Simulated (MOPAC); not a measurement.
System: C, space group Fd-3m (No. 227).

Structure:
```
CELL_PARAMETERS angstrom
0.00000 1.78337 1.78337
1.78337 0.00000 1.78337
1.78337 1.78337 0.00000
ATOMIC_POSITIONS crystal
C 0.75000 0.75000 0.75000
C 0.50000 0.50000 0.50000
```

Computed with MOPAC 23.2.5: tight-binding or semiempirical theory, no spin polarisation; energies at scaled volumes of the given cell, shape and fractions fixed, counted from the fit's minimum, third-order Birch-Murnaghan fit. Level: PM7.

k mesh 1×1×1; potentials the method's own minimal valence basis; program settings supercell 4,4,4.

What does the calculation give for the energy against volume? The volume takes the values 5.3315, 5.4450, 5.5584, 5.6718, 5.7853, 5.8987, 6.0122 Å³/atom.

A third-order Birch–Murnaghan fit gives V0 = 5.67 Å³/atom, B0 = 715 GPa and B′ = 4.6. The energy is 51.37 meV/atom at volume 5.3315 Å³/atom and 40.72 meV/atom at 6.0122 Å³/atom; the lowest computed point is at volume 5.6718 Å³/atom (0.00 meV/atom), in a single well.

```
volume (Å³/atom)  energy (meV/atom)
          5.3315              51.37
          5.4450              21.99
          5.5584               5.32
          5.6718               0.00
          5.7853               4.83
          5.8987              18.72
          6.0122              40.72
```

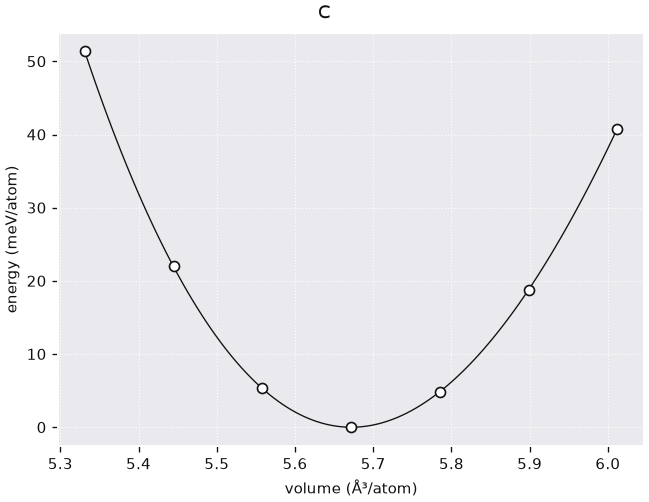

Note: gamma point supercell.

Run times: 8 timed runs behind this took 7.1 to 52 s of wall time each (median 7.5 s), on one thread of Arm Neoverse V2. Launch command: `mopac C.mop`. The hosts were shared with other jobs, which can slow a run.
